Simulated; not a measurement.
# H_i (bond centre, by O) (−1) in a 56-atom cell of K2MoO4 (C2/m), part 2 of 2

One charge state (−1) of a hydrogen interstitial in K2MoO4 (C2/m), run in a cell of 56 host atoms with 1 H put in.

Plane-wave PAW DFT, PBEsol; relaxation and single points of a defect supercell at fixed charge in a uniform background.

So far: Set-up; Relaxation, PBEsol.

**2. Relaxation, PBEsol (continued)**

Level of this step: plane-wave PAW DFT, PBEsol; relaxation of all atoms of a defect supercell at fixed charge in a uniform background.

Step by step (22 of 25):

```
step  energy less that of the first step (eV)  largest force component (eV/Å)
   1                                   0.0000                         63.7678
   2                                 -14.5035                         14.6978
   3                                 -18.4645                          7.7618
   4                                 -19.9684                          2.3109
   6                                 -20.7107                          1.8536
   7                                 -20.8905                          0.7461
   8                                 -20.7823                          0.7583
   9                                 -20.9503                          0.2699
  10                                 -20.9501                          0.3632
  11                                 -20.9654                          0.1260
  12                                 -20.9734                          0.1321
  14                                 -20.9907                          0.1684
  15                                 -20.9960                          0.2586
  16                                 -20.9998                          0.2716
  17                                 -20.9937                          0.0991
  18                                 -21.0063                          0.0615
  19                                 -21.0071                          0.0687
  20                                 -21.0090                          0.0280
  22                                 -21.0079                          0.0760
  23                                 -21.0098                          0.0253
  24                                 -21.0100                          0.0203
  25                                 -21.0102                          0.0092
```

Relaxation steps 8, 10, 17, 22 were tried and not accepted.

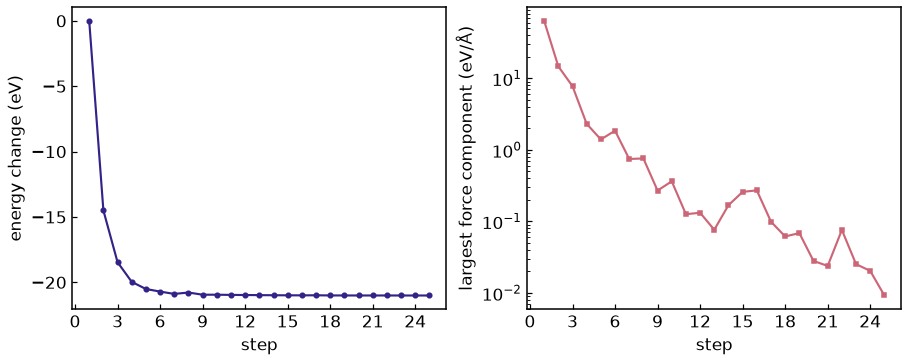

Energy and largest force along the relaxation.

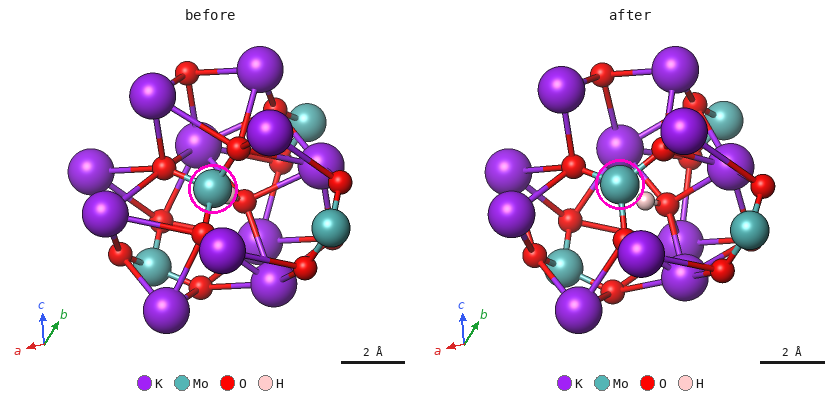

Before and after: the atoms that start within 5 Å of the centre. Mo23, which moves most, is ringed if it is among them.

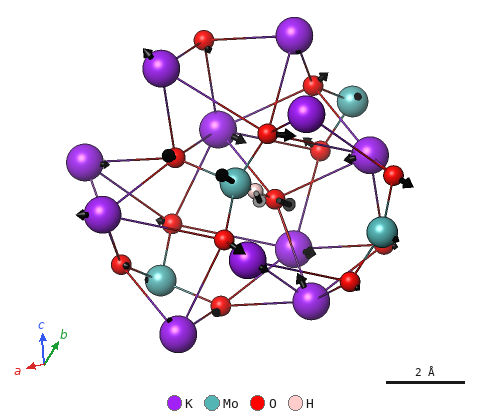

Displacements in the relaxation from the typed sites near the centre, exaggerated, the mean shift taken out; the longest in the cell stands for 0.82 Å.

The atoms that moved most (Å, from the sites as typed, ahead of the random displacement, the mean shift of all atoms taken out):

```
atom      dx      dy      dz  length
Mo23  -0.008   0.460   0.678   0.819
 O29   0.037  -0.423  -0.465   0.629
 H57  -0.107  -0.299  -0.509   0.600
 O36  -0.043   0.274   0.470   0.545
 O55   0.100  -0.315   0.066   0.337
 O43  -0.068  -0.253   0.147   0.300
  K5   0.183   0.181  -0.089   0.273
  K1   0.040  -0.235  -0.119   0.267
```

The largest force component ends at 0.0092 eV/Å, within the tolerance of 0.02 eV/Å. The energy fell by 21.01 eV, counted from the randomly displaced start.

Neighbours of H57 at the end:

```
atom  distance (Å)
 O29         0.984
Mo23         2.251
 K14         2.623
 O43         2.688
  K5         2.757
 O55         2.758
 O36         2.783
  K9         2.903
```

**3. Single point on the relaxed structure**

Defect states can disperse in a cell of this size, so the energy is taken again at a 2×2×2 shifted mesh, on the relaxed structure. This run also reports how far each state near the gap is spread.

The sampling is now a 2×2×2 shifted mesh.

Input file qm1.point/input.yaml:

```yaml
crystal:
  checkpoint: "../qm1.relax_smeared.run"
  host: checkpoint
total_charge: -1
basis:
  ecutwfc: 420
  xc_grid: 2
hamiltonian:
  xc: pbesol
kpoints:
  mp_grid: { grid: [2, 2, 2], shift: [0.5, 0.5, 0.5] }
scf:
  occupations: { method: fermi_dirac, width: 0.01 }
  max_iter: 60
output:
  forces: true
  eigenvalues: true
  charged_corrections:
    epsilon: [2.71, 2.75, 2.72]
    static_epsilon: [[6.43, 0.0, -0.24], [0.0, 13.84, 0.0], [-0.24, 0.0, 5.46]]
    defect_position: [0.436133, 0.714567, 0.4445]
  eigenstates: { localisation: true }
  populations: true
  band_densities: [{ bands: [v1, v1] }, { bands: [c1, c1] }]
  write_density: true
  write_potential: true
  volumetric_format: npy
checkpoint:
  read: "../qm1.relax_smeared.run"
  write: "../qm1.point.run"
  compress: false
  write_wavefunctions: false
  write_every: 100000
```

On the command line:

```
$ dft run input.yaml --threads 4 --pin off --max-ram 7536MiB --backend cpu --events-out ev --progress --plain --runs-dir out
```

Numbers of over 12 decimals in the logs are rounded to 6 here.

What it wrote:

```text
[...]
crystal.checkpoint: the structure is that of <dir>, a `relax` run, at its step 25: its result, under pbesol at a charge of -1 e; 57 atoms read, 0 with a starting moment; crystal.structure_sha256 for this input is
[...]
Crystal: 57 atoms, lattice volume = 1005.578 Å³
Basis set: ecut = 420 eV, 19613 PW (Γ), exchange–correlation on 144×160×192 points (8 copies of the dense FFT grid, shifted against one another)
Bands: 282, of which v1, the nominal top of the filled ones, is band 225 counted from 1 (224 counted from 0)
Symmetry: 1 space group operations
[...]
k-points: 4 of 8 (time reversal used)
[...]
Stability of the state it starts from, as read at its close in the unpolarized treatment: not read negative (Ritz values of 1 − χ₀K, real part plus size of imaginary part, from 1.0 to 1.3, by its mixing steps under no symmetry)
[...]
iter 1 solved again at ethr=2.13e-7 eV; its pass at ethr=3.10e-3 eV (dr2=9.59e-4 eV) is discarded
[...]
SCF iter   7: F=-81427.293483 eV  HF=-81427.293483 eV  |F-HF|=2.65e-9  |Δ(HF+E_count)|=   1.35e-8  Δρ=7.64e-7  dr2=7.63e-9  ethr=2.22e-11  ⟨swp⟩=7.0  Hψ=5832  notcnv=0
SCF 1 converged in 7 iterations: F = -81427.293483 eV  dr2 = 7.63e-9
[...]
SCF converged after 7 iterations
Free energy (F): -81427.293483 eV
[...]
Internal energy: -81427.293483 eV  (E = F + TS)
E sigma→0 (E₀):  -81427.293483 eV
Fermi energy:    7.040444 eV
[...]
--- Forces (eV/Å), atoms counted from 1 ---
  atom   1  K     -0.00213843     0.00012592    -0.00132988
  atom   2  K     -0.00301155     0.00122272     0.00105054
  [... 2 atoms left out ...]
  atom   5  K      0.00224607     0.00102104     0.00151312
  [... 3 atoms left out ...]
  atom   9  K      0.00071665    -0.00000439     0.00120411
  [... 4 atoms left out ...]
  atom  14  K     -0.00094187     0.00770234     0.00344820
  [... 8 atoms left out ...]
  atom  23  Mo    -0.00580538    -0.00698136    -0.01148638
  [... 1 atom left out ...]
  atom  25  O      0.00662070    -0.00585738    -0.00058160
  [... 3 atoms left out ...]
  atom  29  O     -0.00672446     0.00583535     0.00345062
  [... 6 atoms left out ...]
  atom  36  O     -0.00644035     0.00941354     0.00415177
  [... 6 atoms left out ...]
  atom  43  O     -0.00741173     0.00011698    -0.00176605
  [... 11 atoms left out ...]
  atom  55  O      0.01203562    -0.00540453     0.00639995
  [... 1 atom left out ...]
  atom  57  H      0.00177745    -0.00614622    -0.00175756
  max |Σ_I F_I| component: 8.52e-6 eV/Å
--- Charged-cell corrections in eV (Makov–Payne, q = -1.000 e, ε = [2.710, 2.750, 2.720] of the electrons, [[6.430, 0.000, -0.240], [0.000, 13.840, 0.000], [-0.240, 0.000, 5.460]] with the ions) ---
[...]
F Makov-Payne    = n/a  (the rows are of the electrons' constant alone; dft place-levels tells what screens the charge)
[...]
--- Band table (eV) ---
[...]
[... further k-points left out ...]
--- Löwdin populations: 57 sites ---
  site symbol       q [e]
     0      K      8.1871
     1      K      8.1949
  [... 2 atoms left out ...]
     4      K      8.1962
  [... 3 atoms left out ...]
     8      K      8.1980
  [... 4 atoms left out ...]
    13      K      8.1916
  [... 8 atoms left out ...]
    22     Mo     13.0803
  [... 1 atom left out ...]
    24      O      6.6883
  [... 3 atoms left out ...]
    28      O      7.0367
  [... 6 atoms left out ...]
    35      O      6.6767
  [... 6 atoms left out ...]
    42      O      6.7175
  [... 11 atoms left out ...]
    54      O      6.7207
  [... 1 atom left out ...]
    56      H      0.7162
  spilling = 0.006107 (of n_electrons = 450.000000)
--- Band densities, each state counted as filled ---
  window                                       electrons  max residual (eV)  cut levels
  bands: [v1, v1]                               2.000000             3.0e-9           0
  bands: [c1, c1]                               2.000000             1.2e-4           0
```

It took 87 s on 4 threads of Arm Neoverse V1, shared host; peak memory 5 GiB; 5.7 min of CPU time.

In the SCF lines HF is the Harris–Foulkes energy and dr2 the Hartree energy of the density residual, in eV; the loop may stop once dr2 is under the threshold and the program's other checks hold. Hψ counts applications of the Hamiltonian.

Under PBEsol at a 2×2×2 shifted mesh the largest force component on this structure is 0.02 eV/Å.

From eigenstates.tsv, first k-point; energies on the run's zero. The participation number counts the atoms that a state is spread over, of 57; bands count from 0.

```
spin  band  energy (eV)  occupation  participation  largest share on  share
both   219        3.361        2.00            8.9               O52   0.21
both   220        3.380        2.00           15.2               O52   0.11
both   221        3.467        2.00            6.7               O38   0.27
both   222        4.966        2.00            1.6               O29   0.78
both   223        5.061        2.00            1.6               O29   0.78
both   224        6.337        2.00            3.1              Mo23   0.54
both   225        7.747        0.00            2.8              Mo23   0.56
both   226        7.868        0.00           16.1              Mo19   0.15
both   227        7.879        0.00            3.6              Mo23   0.49
both   228        7.957        0.00            9.0              Mo19   0.25
both   229        7.985        0.00           11.2              Mo19   0.21
```

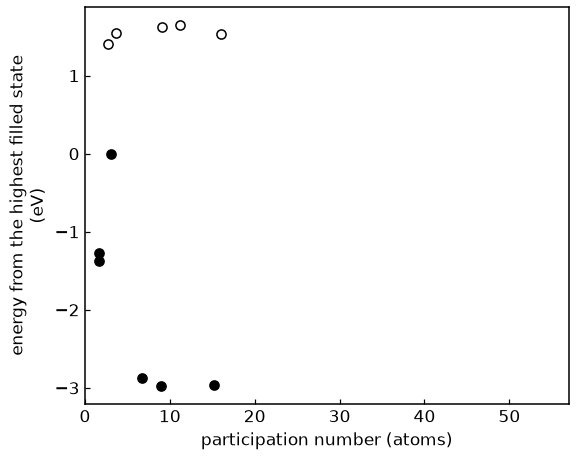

States next to the filling edge at the first k-point: energy against spread. Filled marks are occupied, open marks empty.

Under PBEsol at the first k-point of a 2×2×2 shifted mesh, the highest filled state is spread over 3 of 57 atoms, and the lowest empty one, 1.41 eV above it, is spread over 3 of 57 atoms.

Löwdin populations of the atoms near the centre, and their excess over far atoms of the same element, which can also hold differences between inequivalent host sites (the log counts sites from 0):

```
atom  distance from the centre (Å)  electrons  excess
 H57                          0.60      0.716       -
 O29                          1.51      7.037   0.323
Mo23                          1.67     13.080   0.608
 O55                          2.24      6.721   0.007
 O43                          2.31      6.718   0.004
 O36                          2.44      6.677  -0.037
  K9                          2.89      8.198   0.006
  K5                          2.91      8.196   0.005
```

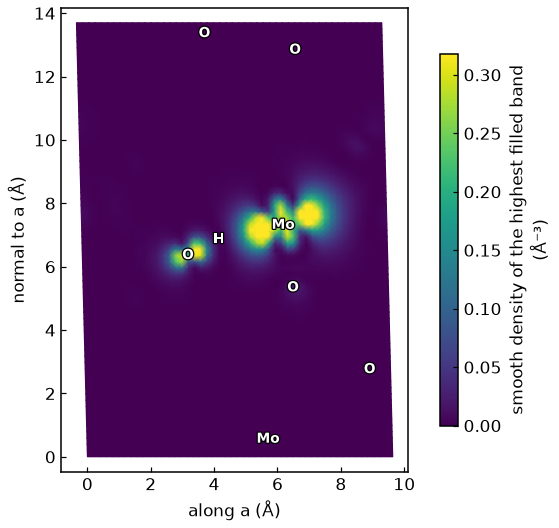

Smooth density of the highest filled band in the ac plane at fractional y = 0.715, through the centre, with atoms of Mo and O and H within 0.45 Å of it.

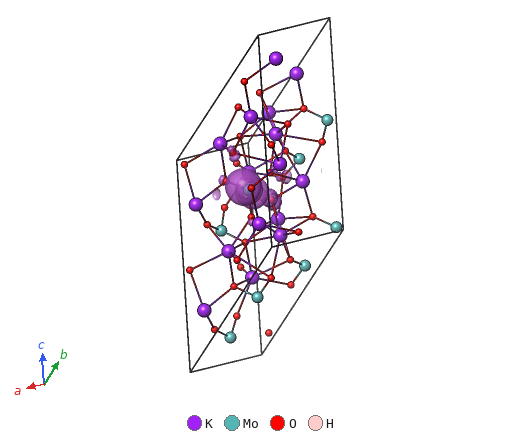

Surface of smooth density of the highest filled band = 0.033 Å⁻³, which holds about 70 % of the integral of its size. Bonds to atoms that aren't drawn are left out.

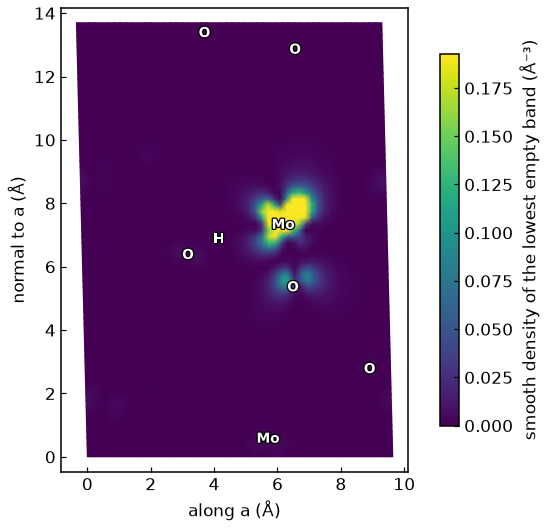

Smooth density of the lowest empty band in the ac plane at fractional y = 0.715, through the centre, with atoms of Mo and O and H within 0.45 Å of it.

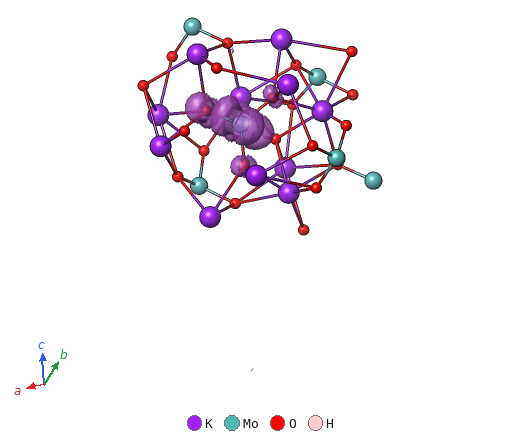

Surface of smooth density of the lowest empty band = 0.042 Å⁻³, which holds about 70 % of the integral of its size. Atoms within 5.5 Å of the centre are drawn.

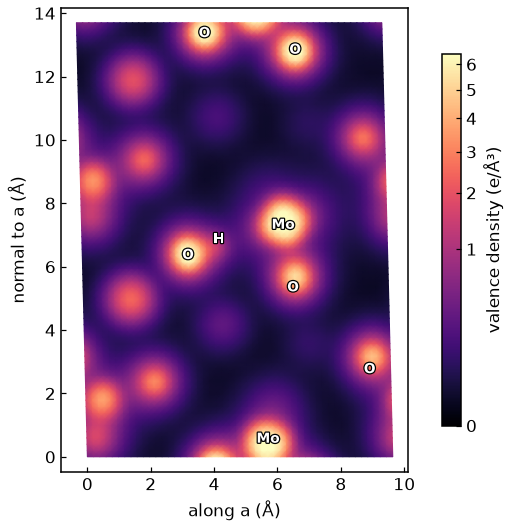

Valence density in the ac plane at fractional y = 0.715, through the centre, with atoms of Mo and O and H within 0.45 Å of it. It is the smooth field of the valence electrons, not physical close to the nuclei. The colour scale is stretched toward low values.

From the caveats of place-levels on the PBEsol run of this state at a 2×2×2 shifted mesh, each cut to its opening words:

- charge −1: the far atoms show a dipole or second moment of the defect's charge, for which the correction takes or leaves out 0.082 eV: further moments aren't read, and [...]
- charge −1: its displacements don't fall off away from the defect: farther atoms stand 0.104 Å off the host's places

**4. Results**

- charge: −1
- total moment: none, the run has no spin polarisation
- energy over the lowest state of this charge, uncorrected: 0.27 eV
- energy gained in the first finished relaxation of this state as set up: 21.01 eV, from the start as set up
- largest displacement from the places given at the start: 0.82 Å
- neighbours of H57: O 0.98, Mo 2.25, K 2.62, O 2.69, K 2.76, O 2.76, O 2.78 Å
- highest filled state at the first k-point: spread over 3 of 57 atoms
- lowest empty state at the first k-point: 1.41 eV above it, spread over 3 of 57 atoms

What this shows: At charge −1 the cell relaxes by 21.01 eV from its start (a figure that depends in part on that start) in its first finished relaxation; after the last one (PBEsol) atoms stand up to 0.82 Å from the places given at the start; at the first k-point the highest filled state is spread over 3 of 57 atoms and the lowest empty one lies 1.41 eV above it. place-levels (PBEsol) holds charge −1 at 2 μB (lowest) and 0 μB (0.38 eV over the lowest), and puts (0/−1) at 4.33 eV (with band filling) above the valence top, with a gap of 4.33 eV. Another run of this charge, with another spin or start, lies 0.27 eV lower under PBEsol at a 2×2×2 shifted mesh, so this is not the ground state. The energy fell by 21.010 eV from the randomly displaced start; against the sites as typed, Mo23 ends farthest off, by 0.82 Å, once the mean shift is taken out. H57 ends 0.60 Å from where it was put, so the defect's name tells the start alone. Fixed occupations did not converge here, and a width of 0.01 eV did. What this leaves open: PBEsol makes the gap too small and tends to spread out bound carriers.

[Logs are printed without paths, hosts, clocks, repeated set-up lines and the standing remarks that a program may print on its own settings, such as how far it seeks lower states.]

[Hosts, paths, dates, database ids (printed as entryN), source tags and the programs' standing remarks are cut or masked in the printed files.]

[A defect's name tells the site on which it was built; relaxed atoms can leave that site.]

[For some hosts the program warned that the k-mesh of the response run may be too coarse for force constants and the static dielectric constant; such warnings are not shown here.]
